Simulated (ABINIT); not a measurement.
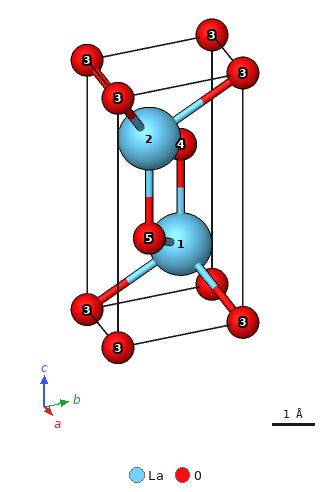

*The structure (ball-and-stick view of the cell of the calculation, seen slightly off an axis; atoms are numbered from 1 in the order of the input).*

Near neighbours in the crystal (not all of them lie inside the picture): La has 7 O at 2.36 to 2.72 Å; O has 6 La at 2.72 Å; O has 4 La at 2.36 to 2.44 Å.

Effective mass calculation of La₂O₃ (part 1 of 3)

La₂O₃ (P-3m1, 5 atoms in the cell), computed with Kohn-Sham DFT of a periodic cell, LDA, JTH PAW LDA v2.0, no spin polarisation (ABINIT 10.8.3).

The structure derives from a Materials Project entry.

### Input file
```
# Datasets
ndtset 3

# Pseudopotentials
pp_dirpath "./"
pseudos "La.LDA_PW-JTH.xml, O.LDA_PW-JTH.xml"

# Structure
acell 3*1.0
rprim
     7.4280936462     0.0000000000     0.0000000000
    -3.7140468231     6.4329177993     0.0000000000
     0.0000000000     0.0000000000    11.5499182392
ntypat 2
znucl 57 8
natom 5
typat 1 1 2 2 2
xred
            1/3            2/3   0.2462356800
            2/3            1/3   0.7537643200
            0.0            0.0            0.0
            1/3            2/3   0.6458906500
            2/3            1/3   0.3541093500

# Plane-wave basis
ecut 517.016339 eV
pawecutdg 38.0

# Exchange and correlation
ixc 7

# Bands and occupations
occopt 1

# SCF cycle
nstep 80
diemac 6.0

# Output
iomode 3
prteig 0
prtebands 0

# Dataset 1: ground state
kptopt1 1
ngkpt1 6 6 4
nshiftk1 1
shiftk1 0.0 0.0 0.0
nband1 20
tolvrs1 1.0e-11
prtden1 1
prtwf1 0

# Datasets 2 and 3: the band edges
kptopt2 0
nkpt2 2
kpt2
  1/2 0.0 1/2
  1/3 1/3 0.0
istwfk2 2*1
nband2 26
getden2 1
kptopt3 0
nkpt3 2
kpt3
  1/2 0.0 1/2
  1/3 1/3 0.0
istwfk3 2*1
nband3 26
getden3 1

# Dataset 2: bands at fixed density
iscf2 -2
nbdbuf2 2
tolwfr2 1.0e-20
nstep2 200

# Dataset 3: effective masses
iscf3 -3
getwfk3 2
rfelfd3 2
rfdir3 1 1 1
nqpt3 1
qpt3 0.0 0.0 0.0
tolwfr3 1.0e-20
nbdbuf3 2
nstep3 200
efmas3 1
efmas_bands3 20 20 21 21
efmas_calc_dirs3 1
efmas_n_dirs3 5
efmas_dirs3
  1 0 0
  0 1 0
  0 0 1
  1 1 0
  1 1 1
efmas_ntheta3 40
prtwf3 0
prtden3 0
prtpot3 0
```

Launched with:
```bash
abinit run.abi > log 2>&1
```

### What the program printed
```
.Version 10.8.3 of ABINIT
 DATASET    1 : space group P-3 m 1 (#164); Bravais hP (primitive hexag.)
================================================================================
 Values of the parameters that define the memory need for DATASET  1.
     intxc =       0    ionmov =       0      iscf =      17    lmnmax =      32
     lnmax =       8     mgfft =      48  mpssoang =       4    mqgrid =    3206
     natom =       5  nloc_mem =       2    nspden =       1   nspinor =       1
    nsppol =       1      nsym =      12    n1xccc =       1    ntypat =       2
    occopt =       1   xclevel =       1
       mpw =        2214          nfft =       43200          nkpt =          24
 PAW method is used; the additional fine FFT grid is defined by:
   mgfftf=        72    nfftf =    145800
================================================================================
================================================================================

 DATASET    2 : space group P-3 m 1 (#164); Bravais hP (primitive hexag.)
================================================================================
 Values of the parameters that define the memory need for DATASET  2.
     intxc =       0    ionmov =       0      iscf =      -2    lmnmax =      32
     lnmax =       8     mgfft =      48  mpssoang =       4    mqgrid =    3206
     natom =       5  nloc_mem =       2    nspden =       1   nspinor =       1
    nsppol =       1      nsym =      12    n1xccc =       1    ntypat =       2
    occopt =       1   xclevel =       1
       mpw =        2180          nfft =       43200          nkpt =           2
 PAW method is used; the additional fine FFT grid is defined by:
   mgfftf=        72    nfftf =    145800
================================================================================
================================================================================

 DATASET    3 : space group P-3 m 1 (#164); Bravais hP (primitive hexag.)
================================================================================
 Values of the parameters that define the memory need for DATASET  3 (RF).
     intxc =       0      iscf =      -3    lmnmax =      32     lnmax =       8
     mgfft =      48  mpssoang =       4    mqgrid =    3001     natom =       5
  nloc_mem =       2    nspden =       1   nspinor =       1    nsppol =       1
      nsym =      12    n1xccc =       1    ntypat =       2    occopt =       1
   xclevel =       1
      nfft =       43200          nkpt =           2
================================================================================
================================================================================

--------------------------------------------------------------------------------
------------- Echo of variables that govern the present computation ------------
--------------------------------------------------------------------------------
 -outvars: echo values of preprocessed input variables --------
            acell      1.0000000000E+00  1.0000000000E+00  1.0000000000E+00 Bohr
              amu      1.38905500E+02  1.59994000E+01
           diemac      6.00000000E+00
             ecut      1.90000000E+01 Hartree
           getden1          0
           getden2          1
           getden3          1
           getwfk1          0
           getwfk2          0
           getwfk3          2
             iscf1         17
             iscf2         -2
             iscf3         -3
              ixc           7
           jdtset        1    2    3
           kptopt1          1
           kptopt2          0
           kptopt3          0
         kptrlatt        6    0    0      0    6    0      0    0    4
          kptrlen1     4.45685619E+01
          kptrlen2     3.00000000E+01
          kptrlen3     3.00000000E+01
            natom           5
            nband1         20
            nband2         26
            nband3         26
           nbdbuf1          0
           nbdbuf2          2
           nbdbuf3          2
           ndtset           3
            ngfft          30      30      48
          ngfftdg          45      45      72
             nkpt1         24
             nkpt2          2
             nkpt3          2
             nqpt1          0
             nqpt2          0
             nqpt3          1
            nstep1         80
            nstep2        200
            nstep3        200
             nsym          12
           ntypat           2
        optdriver1          0
        optdriver2          0
        optdriver3          1
        pawecutdg      3.80000000E+01 Hartree
           prtden1          1
           prtden2          1
           prtden3          0
        prtebands           0
           prteig           0
            prtwf1          0
            prtwf2          1
            prtwf3          0
           rfelfd1          0
           rfelfd2          0
           rfelfd3          2
            rprim      7.4280936462E+00  0.0000000000E+00  0.0000000000E+00
                      -3.7140468231E+00  6.4329177993E+00  0.0000000000E+00
                       0.0000000000E+00  0.0000000000E+00  1.1549918239E+01
           shiftk1     0.00000000E+00  0.00000000E+00  0.00000000E+00
           shiftk2     5.00000000E-01  5.00000000E-01  5.00000000E-01
           shiftk3     5.00000000E-01  5.00000000E-01  5.00000000E-01
          spgroup         164
           tolvrs1     1.00000000E-11
           tolvrs2     0.00000000E+00
           tolvrs3     0.00000000E+00
           tolwfr1     0.00000000E+00
           tolwfr2     1.00000000E-20
           tolwfr3     1.00000000E-20
            typat      1  1  2  2  2
           useylm           1
           xangst     -8.9533885904E-17  2.2694356645E+00  1.5049810301E+00
                       1.9653889377E+00  1.1347178322E+00  4.6069724857E+00
                       0.0000000000E+00  0.0000000000E+00  0.0000000000E+00
                      -8.9533885904E-17  2.2694356645E+00  3.9476536291E+00
                       1.9653889377E+00  1.1347178322E+00  2.1642998867E+00
            xcart     -1.6919452335E-16  4.2886118662E+00  2.8440019716E+00
                       3.7140468231E+00  2.1443059331E+00  8.7059162676E+00
                       0.0000000000E+00  0.0000000000E+00  0.0000000000E+00
                      -1.6919452335E-16  4.2886118662E+00  7.4599841990E+00
                       3.7140468231E+00  2.1443059331E+00  4.0899340402E+00
             xred      3.3333333333E-01  6.6666666667E-01  2.4623568000E-01
                       6.6666666667E-01  3.3333333333E-01  7.5376432000E-01
                       0.0000000000E+00  0.0000000000E+00  0.0000000000E+00
                       3.3333333333E-01  6.6666666667E-01  6.4589065000E-01
                       6.6666666667E-01  3.3333333333E-01  3.5410935000E-01
            znucl       57.00000    8.00000

================================================================================

 chkinp: Checking input parameters for consistency, jdtset=   1.

 chkinp: Checking input parameters for consistency, jdtset=   2.

 chkinp: Checking input parameters for consistency, jdtset=   3.

================================================================================
== DATASET  1 ==================================================================

--- !DatasetInfo
iteration_state: {dtset: 1, }
dimensions: {natom: 5, nkpt: 24, mband: 20, nsppol: 1, nspinor: 1, nspden: 1, mpw: 2214, }
cutoff_energies: {ecut:  19.0, pawecutdg:  38.0, }
electrons: {nelect:   4.00000000E+01, charge:   0.00000000E+00, occopt:   1.00000000E+00, tsmear:   1.00000000E-02, }
meta: {optdriver: 0, ionmov: 0, optcell: 0, iscf: 17, paral_kgb: 0, }
...

 Exchange-correlation functional for the present dataset will be:
  LDA: Perdew-Wang 92 LSD fit to Ceperley-Alder data - ixc=7
  J.P.Perdew and Y.Wang, PRB 45, 13244 (1992)

 Real(R)+Recip(G) space primitive vectors, cartesian coordinates (Bohr,Bohr^-1):
 R(1)=  7.4280936  0.0000000  0.0000000  G(1)=  0.1346240  0.0777252  0.0000000
 R(2)= -3.7140468  6.4329178  0.0000000  G(2)=  0.0000000  0.1554505  0.0000000
 R(3)=  0.0000000  0.0000000 11.5499182  G(3)=  0.0000000  0.0000000  0.0865807
 Unit cell volume ucvol=  5.5190494E+02 bohr^3
 Angles (23,13,12)=  9.00000000E+01  9.00000000E+01  1.20000000E+02 degrees

 Coarse grid specifications (used for wave-functions):

 getcut: wavevector=  0.0000  0.0000  0.0000  ngfft=  30  30  48
         ecut(hartree)=     19.000   => boxcut(ratio)=   2.05979

 Fine grid specifications (used for densities):

 getcut: wavevector=  0.0000  0.0000  0.0000  ngfft=  45  45  72
         ecut(hartree)=     38.000   => boxcut(ratio)=   2.13461

--- Pseudopotential description ------------------------------------------------
- pspini: atom type   1  psp file is ./La.LDA_PW-JTH.xml
 Pseudopotential format is: paw10
 basis_size (lnmax)=  8 (lmn_size= 32), orbitals=   0   0   1   1   2   2   3   3
 Spheres core radius: rc_sph= 2.51647158
 Shapefunction is SIN type: shapef(r)=[sin(pi*r/rshp)/(pi*r/rshp)]**2
 Radius for shape functions =  1.95079210
 Compensation charge density is not taken into account in XC energy/potential

- pspini: atom type   2  psp file is ./O.LDA_PW-JTH.xml
 Pseudopotential format is: paw10
 basis_size (lnmax)=  4 (lmn_size=  8), orbitals=   0   0   1   1
 Spheres core radius: rc_sph= 1.41465230
 Shapefunction is SIN type: shapef(r)=[sin(pi*r/rshp)/(pi*r/rshp)]**2
 Radius for shape functions =  1.20231231
 Compensation charge density is not taken into account in XC energy/potential

   5.65412909E+03                                ecore*ucvol(ha*bohr**3)
--------------------------------------------------------------------------------

================================================================================

--- !BeginCycle
iteration_state: {dtset: 1, }
solver: {iscf: 17, nstep: 80, nline: 4, wfoptalg: 10, }
tolerances: {tolvrs: 1.00E-11, }
...

     iter   Etot(hartree)      deltaE(h)  residm     nres2
 ETOT  1  -112.69577637012    -1.127E+02 6.405E-01 1.918E+01
 ETOT  2  -113.22227990742    -5.265E-01 1.892E-01 7.570E+00
 ETOT  3  -113.21401283434     8.267E-03 3.322E-02 2.593E+00
 ETOT  4  -113.21292892943     1.084E-03 6.096E-04 5.975E-01
 ETOT  5  -113.21310793236    -1.790E-04 1.887E-04 8.529E-01
 ETOT  6  -113.21109617151     2.012E-03 2.791E-05 1.176E-01
 ETOT  7  -113.21091073997     1.854E-04 5.634E-06 2.746E-03
 ETOT  8  -113.21092100764    -1.027E-05 1.201E-06 3.592E-03
 ETOT  9  -113.21091712629     3.881E-06 2.958E-07 1.091E-03
 ETOT 10  -113.21091441660     2.710E-06 1.932E-07 8.665E-05
 ETOT 11  -113.21091447709    -6.048E-08 8.806E-09 1.372E-05
 ETOT 12  -113.21091446689     1.020E-08 1.127E-09 8.629E-06
 ETOT 13  -113.21091446144     5.448E-09 2.410E-09 2.531E-06
 ETOT 14  -113.21091445607     5.372E-09 5.290E-10 3.469E-07
 ETOT 15  -113.21091445633    -2.634E-10 1.390E-10 1.105E-07
 ETOT 16  -113.21091445613     2.027E-10 1.202E-11 3.168E-08
 ETOT 17  -113.21091445611     1.880E-11 7.856E-12 5.608E-09
 ETOT 18  -113.21091445610     6.253E-12 3.898E-13 3.905E-09
 ETOT 19  -113.21091445610     3.027E-12 6.777E-14 1.412E-09
 ETOT 20  -113.21091445610     3.283E-12 1.285E-13 1.902E-11
 ETOT 21  -113.21091445610    -1.251E-12 7.014E-15 1.605E-11
 ETOT 22  -113.21091445610     1.734E-12 1.412E-15 3.703E-12

 At SCF step   22       nres2   =  3.70E-12 < tolvrs=  1.00E-11 =>converged.

 Cartesian components of stress tensor (hartree/bohr^3)
  sigma(1 1)=  2.00923305E-04  sigma(3 2)=  0.00000000E+00
  sigma(2 2)=  2.00923305E-04  sigma(3 1)=  0.00000000E+00
  sigma(3 3)=  1.90848759E-04  sigma(2 1)=  0.00000000E+00
```

Run time: the ABINIT run behind this (5 atoms in its input) took 2.9 min of wall time on one thread of Arm Neoverse V1. The host was shared with other jobs.
